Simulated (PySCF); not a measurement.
# N-Methylacetamide (C₃H₇NO): NMR shifts in gas and solvents

Aim: compute the NMR shifts of N-Methylacetamide (C₃H₇NO) (`CNC(C)=O`), and see what a dielectric continuum does where one was used.

Computed with PySCF 2.14.0, with density-fitted response routines of our own, on a single molecule, in the gas phase or a continuum. Atoms count from 0, in the outputs and in this text.

**Experimental background.**

Pretsch, Buehlmann, Badertscher, Structure Determination of Organic Compounds, 4th ed. (2009) reports, for a solution: 13C shift of C0 against TMS 26.1 ppm; 1H shift of H5, H6, H7 against TMS 2.79 ppm.

The results are compared with them further down.

**1. Starting geometry**

12 atoms, charge 0, multiplicity 1; geometry from: GFN2-xTB. The atoms were then displaced at random by about 0.01 Å, so the start is not that level's minimum.

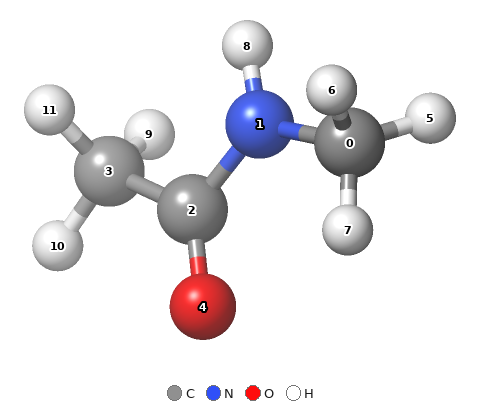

The starting geometry (carbon grey, nitrogen blue, oxygen red, hydrogen white), atoms numbered.

**2. Geometry optimisation at PBE0-D3(BJ)/def2-TZVP**

The job: settings as JSON, then the geometry in Å.

```
{"job": {"xc": "PBE0", "basis": "def2-TZVP", "d3": "d3bj", "grid": 2, "shake": 0.01, "kind": "geom"}, "charge": 0, "multiplicity": 1}
C      1.907780     0.031170    -0.037490
N      0.477530     0.257870    -0.299730
C     -0.509040    -0.366080     0.399420
C     -1.856160     0.009800    -0.040810
O     -0.255020    -1.148060     1.295250
H      2.383730    -0.349440    -0.923520
H      2.381790     0.991420     0.240930
H      1.980290    -0.646240     0.776600
H      0.227400     0.905080    -1.015480
H     -2.028930    -0.236410    -1.078840
H     -2.619020    -0.551230     0.562960
H     -2.050660     1.073860     0.111690
```

Command:

```bash
OMP_NUM_THREADS=1 python probes_run.py task.json out
```

This one command runs all jobs of the session in turn.

Standard output:

```text
step   0  E = -248.33807759  max force = 0.042351
step   1  E = -248.34186349  max force = 0.007330
step   2  E = -248.34197867  max force = 0.002081
step   3  E = -248.34197631  max force = 0.002866
step   4  E = -248.34202646  max force = 0.000625
step   5  E = -248.34201316  max force = 0.001472
step   6  E = -248.34202979  max force = 0.000708
step   7  E = -248.34203281  max force = 0.000067
optimisation converged
```

Run time: 1.8 min. Hardware: 1 thread of Arm Neoverse V1, shared host; peak memory 0.74 GiB.

Along the way:

| step | energy from step 0 (eV) | largest force component (eV/Å) |
| --- | --- | --- |
| 0 | 0.0000 | 2.1778 |
| 1 | -0.1030 | 0.3769 |
| 2 | -0.1062 | 0.1070 |
| 3 | -0.1061 | 0.1474 |
| 4 | -0.1075 | 0.0321 |
| 5 | -0.1071 | 0.0757 |
| 6 | -0.1075 | 0.0364 |
| 7 | -0.1076 | 0.0034 |

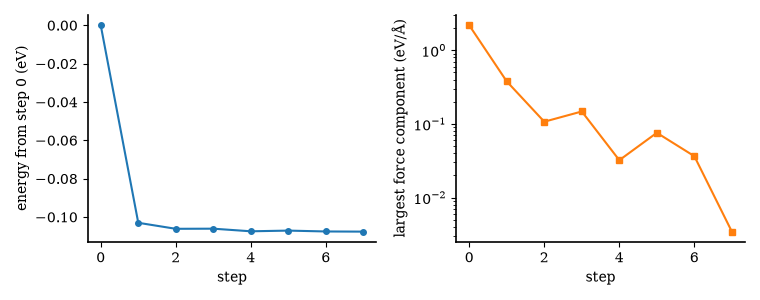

Energy and largest force along the relaxation.

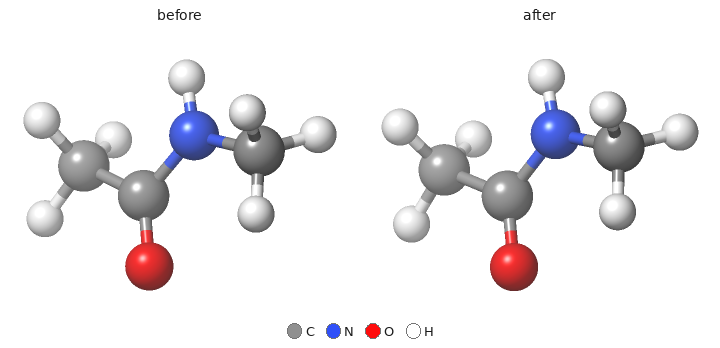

Before and after, at one scale.

Close pairs (by a distance rule), those that changed most:

| bond | before (Å) | after (Å) | change (Å) |
| --- | --- | --- | --- |
| C2–C3 | 1.466 | 1.510 | +0.044 |
| C3–H10 | 1.123 | 1.087 | -0.036 |
| C0–N1 | 1.472 | 1.439 | -0.033 |
| C0–H7 | 1.062 | 1.089 | +0.027 |
| C0–H5 | 1.075 | 1.093 | +0.018 |
| C0–H6 | 1.106 | 1.093 | -0.013 |
| C3–H9 | 1.081 | 1.093 | +0.012 |
| N1–H8 | 0.997 | 1.004 | +0.008 |

The next job starts from the end point, and lists it.

| at the end point | value |
| --- | --- |
| rotational constants (GHz, main isotopes) | 10.014, 3.908, 2.914 |
| dipole moment (D) | 3.84 |

**3. Shielding tensors: PBE0/pcSseg-2**

The job: settings as JSON, then the geometry in Å.

```
{"job": {"kind": "nmr", "xc": "PBE0", "basis": "pcSseg-2"}, "charge": 0, "multiplicity": 1}
C      1.892267     0.098757    -0.062986
N      0.485722     0.280872    -0.305673
C     -0.471942    -0.379705     0.395152
C     -1.887338    -0.038491    -0.006885
O     -0.214819    -1.175133     1.276299
H      2.401099    -0.309198    -0.940627
H      2.373009     1.039595     0.217731
H      1.991262    -0.607248     0.759928
H      0.193761     0.922061    -1.021606
H     -2.045972    -0.212633    -1.073845
H     -2.572224    -0.659510     0.564856
H     -2.101659     1.013261     0.198509
```

With the program's defaults for keys left out, this is: GIAO PBE0/pcSseg-2 NMR shielding, non-relativistic, gas phase.

Standard output:

```text
coarse grid: 9752 points
cycle   1  E = -248.1932745770  dE =  6.647e-01  |g| = 8.454e-01  |ddm| = 2.215e+00
cycle   2  E = -247.6662018286  dE =  5.271e-01  |g| = 1.819e+00  |ddm| = 2.782e+00
cycle   3  E = -248.3289753217  dE = -6.628e-01  |g| = 1.904e-01  |ddm| = 2.361e+00
cycle   4  E = -248.3358212182  dE = -6.846e-03  |g| = 8.421e-02  |ddm| = 1.494e-01
cycle   5  E = -248.3372137394  dE = -1.393e-03  |g| = 2.113e-02  |ddm| = 4.968e-02
cycle   6  E = -248.3373019483  dE = -8.821e-05  |g| = 5.715e-03  |ddm| = 1.344e-02
cycle   7  E = -248.3373086840  dE = -6.736e-06  |g| = 9.837e-04  |ddm| = 4.104e-03
final grid: 93432 points
cycle   8  E = -248.3372825139  dE = -7.212e-05  |g| = 1.101e-02  |ddm| = 4.103e-02
cycle   9  E = -248.3372246723  dE =  5.784e-05  |g| = 2.065e-02  |ddm| = 1.687e-02
cycle  10  E = -248.3373057765  dE = -8.110e-05  |g| = 2.272e-03  |ddm| = 1.251e-02
cycle  11  E = -248.3373068564  dE = -1.080e-06  |g| = 1.391e-04  |ddm| = 1.662e-03
cycle  12  E = -248.3373068610  dE = -4.690e-09  |g| = 3.658e-05  |ddm| = 1.491e-04
cycle  13  E = -248.3373068613  dE = -2.798e-10  |g| = 1.264e-05  |ddm| = 3.512e-05
converged SCF energy = -248.3373068613

GIAO shielding tensors (ppm)
atom      isotropic    diamagn.    paramagn.     s11        s22        s33       span
  0 C      160.372     239.369     -78.997    131.577    161.774    187.764     56.187
  1 N      146.292     323.192    -176.900     47.384    164.340    227.151    179.767
  2 C       10.705     250.523    -239.818    -80.914     19.935     93.093    174.008
  3 C      162.272     243.722     -81.450    135.307    156.733    194.775     59.468
  4 O      -84.038     398.402    -482.441   -416.050   -184.719    348.654    764.705
  5 H       29.314      28.662       0.652     24.090     27.513     36.340     12.251
  6 H       29.325      28.676       0.649     24.111     27.569     36.295     12.185
  7 H       27.156      29.336      -2.180     23.029     27.742     30.696      7.667
  8 H       26.931      34.866      -7.935     20.607     29.735     30.450      9.843
  9 H       29.731      30.138      -0.407     26.142     29.069     33.981      7.839
 10 H       29.768      28.651       1.117     25.998     28.490     34.817      8.819
 11 H       29.642      29.940      -0.298     26.229     28.762     33.936      7.708
```

Run time: 29 s. Hardware: 1 thread of Arm Neoverse V1, shared host; peak memory 0.99 GiB.

Shifts follow as δ = σ(reference) − σ, with reference shieldings (ppm) from runs at the same level and on the same kind of geometry: 1H TMS 31.52, 13C TMS 186.0, 15N NH3 263.8, 17O H2O 329.5. The references are single molecules in the gas phase, so shifts against H2O, NH3, PH3, H3PO4 or CFCl3 are not on the usual liquid scales and can be off by tens of ppm. Atoms listed in one row are averaged.

| atoms | environment | σ (ppm) | δ (ppm) | measured |
| --- | --- | --- | --- | --- |
| C2 | amide carbonyl carbon | 10.7 | 175.3 | – |
| C0 | methyl carbon bonded to N | 160.4 | 25.7 | 26.1 |
| C3 | methyl carbon α to a carbonyl | 162.3 | 23.8 | – |
| H8 | hydrogen on an amide-type nitrogen | 26.93 | 4.59 | – |
| H5, H6, H7 | hydrogen on a methyl carbon bonded to N | 28.60 | 2.92 | 2.79 |
| H9, H10, H11 | hydrogen on a methyl carbon α to a carbonyl | 29.71 | 1.81 | – |
| N1 | amide-type nitrogen | 146.3 | 117.5 | – |
| O4 | amide-type carbonyl oxygen | -84.0 | 413.6 | – |

Measured values: solution, not stated per compound (mostly CDCl3 or CCl4); Pretsch, Buehlmann, Badertscher, Structure Determination of Organic Compounds, 4th ed. (2009), against TMS.

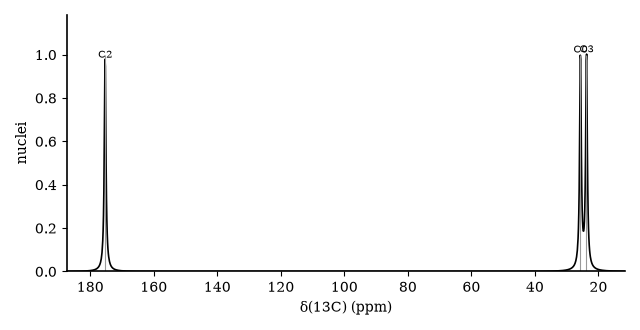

13C lines at the computed shifts, without couplings. Lines are broadened to a width of 0.61 ppm (Lorentzian).

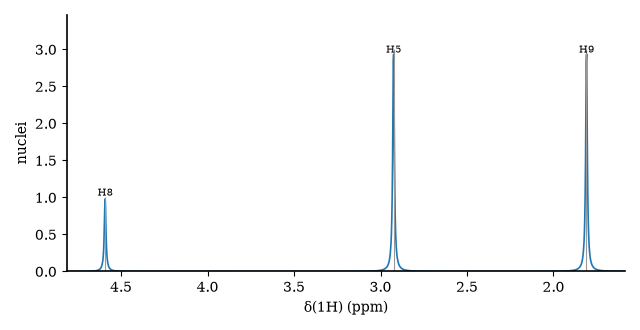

1H lines at the computed shifts, without couplings. Lines are broadened to a width of 0.01 ppm (Lorentzian).

Charges from the same density, by scheme (e):

| atoms | Mulliken | IAO | Hirshfeld | ESP fit |
| --- | --- | --- | --- | --- |
| C0 | 0.11 | -0.33 | -0.07 | -0.15 |
| N1 | -0.34 | -0.36 | -0.12 | -0.42 |
| C2 | 0.34 | 0.45 | 0.17 | 0.68 |
| C3 | -0.06 | -0.49 | -0.13 | -0.63 |
| O4 | -0.46 | -0.52 | -0.29 | -0.56 |

Hirshfeld charges:

| atom | value (e) |
| --- | --- |
| C0 | -0.07 |
| N1 | -0.12 |
| C2 | 0.17 |
| C3 | -0.13 |
| O4 | -0.29 |
| H5 | 0.05 |
| H6 | 0.05 |
| H7 | 0.05 |
| H8 | 0.14 |
| H9 | 0.05 |
| H10 | 0.06 |
| H11 | 0.05 |

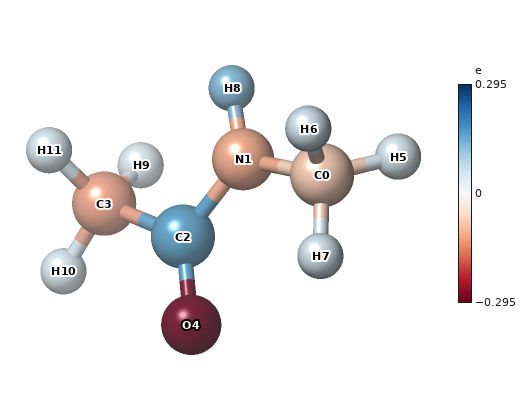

Hirshfeld charges, as colours on the atoms.

Mayer bond orders: C0–N1 0.92, N1–C2 1.25, C2–C3 0.95, C2–O4 1.90.

**4. Nuclear shieldings: KT3/pcSseg-2**

Same as in step 3 but for these lines:

```diff
@@ -1,2 +1,2 @@
-{"job": {"kind": "nmr", "xc": "PBE0", "basis": "pcSseg-2"}, "charge": 0, "multiplicity": 1}
+{"job": {"kind": "nmr", "xc": "KT3", "basis": "pcSseg-2", "pop": false}, "charge": 0, "multiplicity": 1}
 C      1.892267     0.098757    -0.062986
```

Level: GIAO KT3/pcSseg-2 NMR shielding, non-relativistic, gas phase.

Standard output:

```text
coarse grid: 9752 points
cycle   1  E = -252.1198285921  dE =  5.930e-01  |g| = 9.903e-01  |ddm| = 2.169e+00
cycle   2  E = -248.9312381259  dE =  3.189e+00  |g| = 2.997e+00  |ddm| = 1.184e+01
cycle   3  E = -252.1895710734  dE = -3.258e+00  |g| = 7.165e-01  |ddm| = 1.182e+01
cycle   4  E = -252.3077489925  dE = -1.182e-01  |g| = 2.581e-01  |ddm| = 5.575e-01
cycle   5  E = -252.3172134564  dE = -9.464e-03  |g| = 1.601e-01  |ddm| = 2.721e-01
cycle   6  E = -252.3225541282  dE = -5.341e-03  |g| = 3.673e-02  |ddm| = 1.062e-01
cycle   7  E = -252.3228289993  dE = -2.749e-04  |g| = 6.972e-03  |ddm| = 2.790e-02
cycle   8  E = -252.3228400650  dE = -1.107e-05  |g| = 2.691e-03  |ddm| = 6.354e-03
cycle   9  E = -252.3228416256  dE = -1.561e-06  |g| = 5.260e-04  |ddm| = 2.165e-03
final grid: 93432 points
cycle  10  E = -252.3336464668  dE = -3.657e-04  |g| = 8.617e-03  |ddm| = 1.287e-01
cycle  11  E = -252.3335795975  dE =  6.687e-05  |g| = 2.033e-02  |ddm| = 2.163e-02
cycle  12  E = -252.3336567706  dE = -7.717e-05  |g| = 3.061e-03  |ddm| = 1.747e-02
cycle  13  E = -252.3336586316  dE = -1.861e-06  |g| = 1.124e-03  |ddm| = 2.542e-03
cycle  14  E = -252.3336588825  dE = -2.509e-07  |g| = 3.183e-04  |ddm| = 8.515e-04
cycle  15  E = -252.3336589024  dE = -1.992e-08  |g| = 9.800e-05  |ddm| = 2.319e-04
cycle  16  E = -252.3336589051  dE = -2.617e-09  |g| = 1.384e-05  |ddm| = 1.120e-04
cycle  17  E = -252.3336589051  dE = -4.462e-11  |g| = 2.127e-06  |ddm| = 1.204e-05
converged SCF energy = -252.3336589051

GIAO shielding tensors (ppm)
atom      isotropic    diamagn.    paramagn.     s11        s22        s33       span
  0 C      156.934     239.101     -82.168    126.993    158.854    184.954     57.961
  1 N      144.973     320.537    -175.564     55.924    161.003    217.991    162.066
  2 C       21.344     250.540    -229.196    -62.620     37.273     89.380    151.999
  3 C      160.902     244.472     -83.569    134.200    156.710    191.796     57.597
  4 O      -57.664     398.273    -455.937   -359.275   -151.423    337.706    696.981
  5 H       29.357      28.508       0.849     24.214     27.684     36.174     11.960
  6 H       29.369      28.526       0.843     24.241     27.745     36.120     11.878
  7 H       27.203      29.612      -2.409     23.288     27.812     30.510      7.223
  8 H       27.010      34.897      -7.888     20.790     29.457     30.782      9.992
  9 H       29.790      30.598      -0.808     26.232     29.221     33.918      7.685
 10 H       29.974      28.743       1.230     26.467     28.753     34.701      8.235
 11 H       29.707      30.397      -0.690     26.325     28.942     33.855      7.530
```

It took 45 s on 1 thread of Arm Neoverse V1, shared host; peak memory 0.77 GiB.

In short: δ C2 161.9, C0 26.3, C3 22.3, N1 116.1, H8 4.62, H5 2.99 ppm (means over like atoms).

[end of part 1 of 2]
